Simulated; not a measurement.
# The vacancy V_C in SiC (F-43m) at charge −2, part 2 of 2

One charge state (−2) of a vacancy in SiC (F-43m), run in a cell of 54 host atoms with 1 C taken out.

Plane-wave PAW DFT, r2SCAN; relaxation and single points of a defect supercell at fixed charge in a uniform background.

So far: The starting structure; Geometry, r2SCAN.

## (2) Geometry, r2SCAN (continued)

Level of this step: plane-wave PAW DFT, r2SCAN; relaxation of all atoms of a defect supercell at fixed charge in a uniform background; PAW set soft_1.

Relaxation path:

```csv
step,energy less that of the first step (eV),largest force component (eV/Å)
1,0.0000,1.4206
2,-0.9980,0.8622
3,-1.3872,0.2505
4,-1.4431,0.1532
5,-1.4649,0.1193
6,-1.4705,0.1720
7,-1.4790,0.1493
8,-1.5002,0.2021
9,-1.4994,0.2736
10,-1.5212,0.1423
11,-1.5290,0.0864
12,-1.5332,0.0357
13,-1.5338,0.0247
14,-1.5340,0.0083
```

Relaxation step 9 was tried and not accepted.

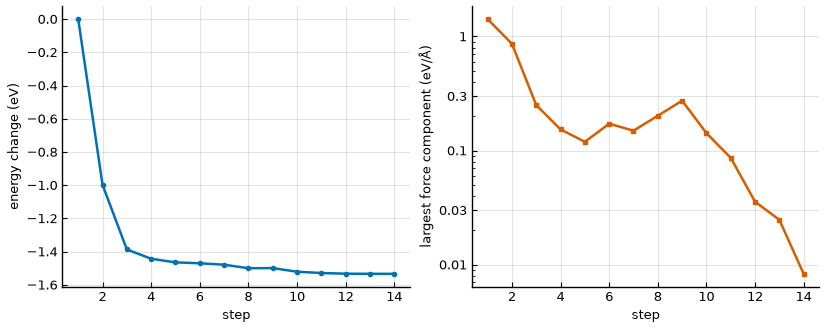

Energy and largest force along the relaxation.

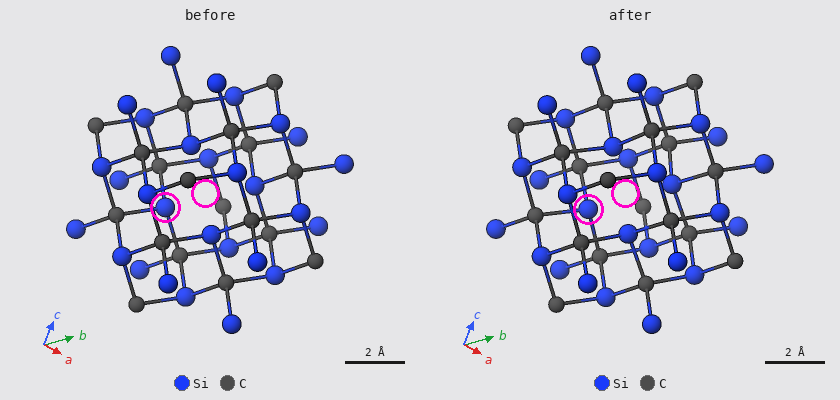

Before and after: the atoms that start within 5 Å of the centre. Si27, which moves most, is ringed if it is among them. A ring with no atom in it marks the empty centre.

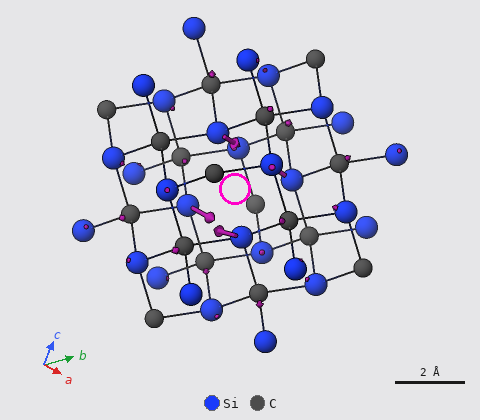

Displacements in the relaxation from the typed sites near the centre, exaggerated, the mean shift taken out; the longest in the cell stands for 0.21 Å. A ring marks the centre wherever it is empty.

The atoms that moved most (Å, from the sites as typed, ahead of the random displacement, the mean shift of all atoms taken out):

```csv
atom,dx,dy,dz,length
Si27,0.003,0.146,0.146,0.206
Si44,-0.029,-0.129,-0.129,0.185
Si28,0.001,-0.092,0.077,0.121
Si32,0.001,0.077,-0.092,0.120
C39,-0.031,0.022,-0.015,0.041
C43,-0.031,-0.015,0.022,0.041
C12,0.031,-0.010,-0.018,0.037
C16,0.031,-0.017,-0.010,0.037
```

The largest force component ends at 0.0083 eV/Å, within the tolerance of 0.02 eV/Å. The energy fell by 1.53 eV, counted from the randomly displaced start.

Neighbours of the ideal centre at the end:

```csv
atom,distance (Å)
Si27,1.776
Si44,1.811
Si28,1.847
Si32,1.853
C45,3.142
C10,3.154
C24,3.166
C31,3.173
C22,3.196
C26,3.199
C29,3.201
C39,3.204
C33,3.205
C43,3.207
C12,3.210
C16,3.213
```

## (3) Single point

This run also reports how far each state near the gap is spread, and the spin density at the nuclei.

Contents of qm2_M2.point/input.yaml:

```yaml
crystal:
  checkpoint: "../qm2_M2.relax.run"
  host: checkpoint
total_charge: -2
basis:
  ecutwfc: 500
  xc_grid: 2
hamiltonian:
  xc: r2scan
  pseudopotentials: { kind: paw, paw: { folder: soft_1 } }
kpoints:
  mp_grid: { grid: [2, 2, 2], shift: [0.5, 0.5, 0.5] }
magnetization:
  spin_polarized: true
  initial_magnetization: 2
  spin_locking: { lock_magnetization: hard }
scf:
  occupations: { method: fixed }
  max_iter: 60
output:
  forces: true
  eigenvalues: true
  charged_corrections:
    epsilon: 7.06
    static_epsilon: 10.43
    defect_position: [0.416667, 0.416667, 0.416667]
  eigenstates: { localisation: true }
  populations: true
  efg: {}
checkpoint:
  read: "../qm2_M2.relax.run"
  write: "../qm2_M2.point.run"
  compress: false
  write_wavefunctions: false
  write_every: 100000
```

On the command line:

```
$ dft run input.yaml --threads 4 --pin off --max-ram 7536MiB --backend cpu --events-out ev --progress --plain --runs-dir out
```

Numbers of over 12 decimals in the logs are rounded to 6 here.

The program printed:

```text
[...]
crystal.checkpoint: the structure is that of <dir>, a `relax` run, at its step 14: its result, under r2scan at a charge of -2 e; 53 atoms read, 0 with a starting moment; crystal.structure_sha256 for this input is
[...]
Crystal: 53 atoms, lattice volume = 609.897 Å³
Basis set: ecut = 500 eV, 15473 PW (Γ), exchange–correlation on 144×144×144 points (8 copies of the dense FFT grid, shifted against one another)
Bands: 161, of which v1, the nominal top of the filled ones, is band 107 counted from 1 (106 counted from 0)
Symmetry: 1 space group operations
[...]
k-points: 4 of 8 (time reversal used)
[...]
Stability of the state it starts from, as read at its close in the collinear treatment: not read, because the mixer in use, unlike msr1, does not test its closes by its own steps (another_mixer); its run was given moments
Starting moments: Σ|m| = 2 μB on 53 of 53 sites; this step starts from the density that it was given
[...]
SCF iter   1: F=—  HF=-23785.756959 eV  |F-HF|=—  |Δ(HF+E_count)|=         —  Δρ=5.50e-7 (↑5.48e-7 ↓5.50e-7)  dr2=5.63e-9  dr2_τ=1.85e-11  dr2_m=3.07e-11  M=2.000 μB ∫|m|=2.116 μB  β_m=1.20  ethr=8.32e-12  ⟨swp⟩=3.5  Hψ=3038  notcnv=0
[...]
SCF iter   2: F=-23785.756959 eV  HF=-23785.756959 eV  |F-HF|=2.20e-9  |Δ(HF+E_count)|=   1.84e-9  Δρ=4.19e-7 (↑4.19e-7 ↓4.19e-7)  dr2=3.31e-9  dr2_τ=1.06e-11  dr2_m=3.55e-12  M=2.000 μB ∫|m|=2.116 μB  ethr=2.63e-12  ⟨swp⟩=2.0  Hψ=2050  notcnv=0
SCF 1 converged in 2 iterations: F = -23785.756959 eV  dr2 = 3.31e-9
[...]
this state was not tested for a lower state beside it, because the mixer in use, unlike msr1, does not test its closes by its own steps (another_mixer; see scf.mixing.algorithm and scf.lower_state_search)
SCF converged after 2 iterations
Magnetization: 2.0000 μB (108.0000 up, 106.0000 down)
Absolute magnetization: 2.1198 μB (∫|ρ↑−ρ↓|, with the PAW one-centre terms)
[...]
Per-site moments (μB) at R_I (Å): [(0.00039797, 0.800946), (-0.00114647, 0.800946), (0.00415544, 0.789896), [... 50 left out ...]
Free energy (F): -23785.756959 eV
[...]
Internal energy: -23785.756959 eV  (E = F + TS)
E sigma→0 (E₀):  -23785.756959 eV
Fermi energy:    10.293394 (↑ 10.293394, ↓ 10.121704) eV
[...]
--- Forces (eV/Å), atoms counted from 1 ---
  atom   1  Si     0.00225276    -0.00139939    -0.00212757
  atom   2  C      0.00067879    -0.00125811    -0.00053647
  [... 7 atoms left out ...]
  atom  10  C      0.00329108     0.00636997     0.00500228
  [... 11 atoms left out ...]
  atom  22  C     -0.00307064     0.00300063     0.00149841
  [... 1 atom left out ...]
  atom  24  C     -0.00481910     0.00162070     0.00056936
  [... 1 atom left out ...]
  atom  26  C     -0.00260848     0.00329573     0.00469983
  atom  27  Si     0.00497409    -0.00773033    -0.00219998
  atom  28  Si     0.00726778    -0.00006829    -0.00823541
  [... 2 atoms left out ...]
  atom  31  C     -0.00652066     0.00189997    -0.00010886
  atom  32  Si     0.00440406    -0.00700144     0.00020354
  [... 11 atoms left out ...]
  atom  44  Si    -0.00738465     0.00678968     0.00423082
  atom  45  C      0.00374978    -0.00106447    -0.00125358
  [... 8 atoms left out ...]
  max |Σ_I F_I| component: 5.04e-3 eV/Å
--- PAW observables at the nuclei: V_zz in 10²¹ V/m², potentials from the cell's mean, atoms counted from 1 ---
  [... 18 lines on atoms farther from the defect left out ...]
  atom  10  C  V_zz =    +0.601839   η = 0.2110   by run symmetry: allowed
            electrostatic potential = -416.685679 V   contact ρ = 866.123076 e/Å³   contact ρ_s (e/Å³): all electrons +0.579095, valence +0.592739
  [... 22 lines on atoms farther from the defect left out ...]
  atom  22  C  V_zz =    -0.200815   η = 0.5138   by run symmetry: allowed
[...]
atom  24  C  V_zz =    +0.218515   η = 0.6198   by run symmetry: allowed
[...]
atom  26  C  V_zz =    -0.200270   η = 0.5169   by run symmetry: allowed
[...]
atom  27  Si V_zz =    +1.291108   η = 0.5286   by run symmetry: allowed
[...]
atom  28  Si V_zz =    -1.895755   η = 0.6647   by run symmetry: allowed
[...]
atom  31  C  V_zz =    +0.218045   η = 0.6209   by run symmetry: allowed
[...]
atom  32  Si V_zz =    -1.897083   η = 0.6676   by run symmetry: allowed
[...]
atom  44  Si V_zz =    +1.863311   η = 0.8831   by run symmetry: allowed
[...]
atom  45  C  V_zz =    +0.608575   η = 0.1714   by run symmetry: allowed
[...]
--- Charged-cell corrections in eV (Makov–Payne, q = -2.000 e, ε = 7.060 of the electrons, 10.430 with the ions) ---
[...]
E_corr1          = +1.389306  (monopole, q²α_M/2εL)
  F Makov-Payne    = n/a  (the rows are of the electrons' constant alone; dft place-levels tells what screens the charge)
[...]
--- Band table (eV; the first three rows and the last of 8) ---
[...]
[... further k-points left out ...]
--- Löwdin populations: 53 sites ---
  site symbol       q [e]    m [muB]
     0     Si      3.0345     0.0024
     1      C      4.9357    -0.0007
  [... 7 atoms left out ...]
     9      C      4.9131     0.0661
  [... 11 atoms left out ...]
    21      C      4.9295     0.0291
  [... 1 atom left out ...]
    23      C      4.9152     0.0675
  [... 1 atom left out ...]
    25      C      4.9293     0.0291
    26     Si      3.4719     0.3134
    27     Si      3.4779     0.3181
  [... 2 atoms left out ...]
    30      C      4.9152     0.0675
    31     Si      3.4779     0.3182
  [... 11 atoms left out ...]
    43     Si      3.4717     0.3026
    44      C      4.9091     0.0538
  [... 8 atoms left out ...]
  spilling = 0.010418 (of n_electrons = 214.000000)
```

It took 54 s on 4 threads of Arm Neoverse V1, shared host; peak memory 2.8 GiB.

States next to the filling edge at the first k-point, on the run's own zero (eigenstates.tsv). The participation number counts the atoms that a state is spread over, of 53; bands count from 0.

```csv
spin,band,energy (eV),occupation,participation,largest share on,share
down,100,7.342,1.00,39.7,C47,0.04
down,101,7.480,1.00,32.3,C53,0.07
down,102,7.553,1.00,27.8,C10,0.09
down,103,7.898,1.00,35.4,C47,0.04
down,104,7.927,1.00,33.7,C10,0.05
down,105,10.122,1.00,12.7,Si27,0.17
down,106,10.847,0.00,44.8,Si27,0.05
down,107,10.967,0.00,48.3,Si36,0.03
down,108,11.010,0.00,41.8,Si44,0.07
down,109,11.253,0.00,22.1,Si27,0.13
down,110,11.367,0.00,16.6,Si28,0.14
up,102,7.503,1.00,29.3,C10,0.08
up,103,7.859,1.00,34.4,C41,0.04
up,104,7.888,1.00,34.0,C6,0.04
up,105,9.793,1.00,10.4,Si27,0.23
up,106,10.183,1.00,9.6,Si44,0.25
up,107,10.293,1.00,9.3,Si32,0.20
up,108,10.820,0.00,45.1,Si28,0.05
up,109,10.887,0.00,48.2,Si44,0.03
up,110,11.047,0.00,46.9,Si27,0.04
up,111,11.556,0.00,47.7,Si28,0.04
up,112,11.620,0.00,49.3,Si44,0.04
```

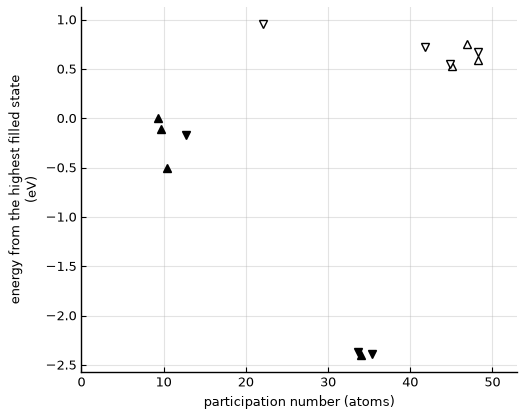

States next to the filling edge at the first k-point: energy against spread. Filled marks are occupied, open marks empty; triangles up and down are the spins.

Under r2SCAN at the first k-point of a 2×2×2 shifted mesh, the highest filled state is spin up, spread over 9 of 53 atoms, and the lowest empty one, 0.53 eV above it, is spin up, spread over 45 of 53 atoms.

Löwdin populations of the atoms near the centre, and their excess over far atoms of the same element, which can also hold differences between inequivalent host sites (the log counts sites from 0):

```csv
atom,distance from the centre (Å),electrons,excess
Si27,1.78,3.472,0.439
Si44,1.81,3.472,0.439
Si28,1.85,3.478,0.445
Si32,1.85,3.478,0.445
C45,3.14,4.909,-0.027
C10,3.15,4.913,-0.023
C24,3.17,4.915,-0.021
C31,3.17,4.915,-0.021
```

The largest moments in the atoms' spheres: Si28 0.08, Si32 0.08, Si27 0.08, Si44 0.08, C24 0.05, C31 0.05 μB.

Contact couplings A = (2/3) μ0 ge μB gN μN ρs / (2S h), for each element's most abundant magnetic isotope:

```csv
atom,isotope,distance from the centre (Å),contact spin density (e/Å³),A (MHz)
Si27,29Si,1.78,3.32,-218.3
Si44,29Si,1.81,3.16,-208.2
Si28,29Si,1.85,3.14,-206.4
Si32,29Si,1.85,3.13,-206.4
C10,13C,3.15,0.579,48.2
C45,13C,3.14,0.446,37.1
C24,13C,3.17,0.389,32.4
C31,13C,3.17,0.389,32.4
Si9,29Si,4.88,0.378,-24.9
Si19,29Si,4.89,0.292,-19.2
```

From the caveats of place-levels on the r2SCAN run of this state at a 2×2×2 shifted mesh, each cut to its opening words:

- charge −2 (2 μB): it parts from the run that its charge is read beside by 2 carriers, of which the mean alone is read, by its potential at epsilon 7.06, taken for that of held [...]
- charge −2 (2 μB): its alignment with the host at atomic sites is doubtful: the mean over the far sites moves by +0.1478 eV from their farther parts to their nearer, more than [...]
- charge −2 (2 μB): flagged: stability check not made

## (4) Results

| Quantity | Value |
| --- | --- |
| charge | −2 |
| total moment | 2.00 μB, locked in the input |
| energy over the lowest state of this charge, uncorrected | 0.29 eV |
| energy gained in the first finished relaxation of this state as set up | 1.53 eV, from the randomly displaced start |
| largest displacement from the ideal sites | 0.21 Å |
| atoms nearest to the centre | Si 1.78, Si 1.81, Si 1.85, Si 1.85, C 3.14, C 3.15, C 3.17, C 3.17, C 3.20, C 3.20, C 3.20, C 3.20, C 3.20, C 3.21 Å |
| highest filled state at the first k-point | spin up, spread over 9 of 53 atoms |
| lowest empty state at the first k-point | 0.53 eV above it, spin up, spread over 45 of 53 atoms |

**Reading.** At charge −2 the cell relaxes by 1.53 eV from its start (a figure that depends in part on that start) in its first finished relaxation; after the last one (r2SCAN) atoms stand up to 0.21 Å from the ideal sites; at the first k-point the highest filled state is spread over 9 of 53 atoms and the lowest empty one lies 0.53 eV above it. place-levels (r2SCAN) holds charge −2 at 0 μB (lowest) and 2 μB (0.27 eV over the lowest), and puts (−1/−2) at 2.66 eV (with band filling) above the valence top, with a gap of 1.76 eV. Another run of this charge, with another spin or start, lies 0.29 eV lower under r2SCAN at a 2×2×2 shifted mesh, so this is not the ground state. The energy fell by 1.534 eV from the randomly displaced start; against the sites as typed, Si27 ends farthest off, by 0.21 Å, once the mean shift is taken out. Keep in mind: r2SCAN makes the gap too small and tends to spread out bound carriers.

[Logs are printed without paths, hosts, clocks, repeated set-up lines and the standing remarks that a program may print on its own settings, such as how far it seeks lower states.]

[Hosts, paths, dates, database ids (printed as entryN), source tags and the programs' standing remarks are cut or masked in the printed files.]

[A defect's name tells the site on which it was built; relaxed atoms can leave that site.]

[For some hosts the program warned that the k-mesh of the response run may be too coarse for force constants and the static dielectric constant; such warnings are not shown here.]
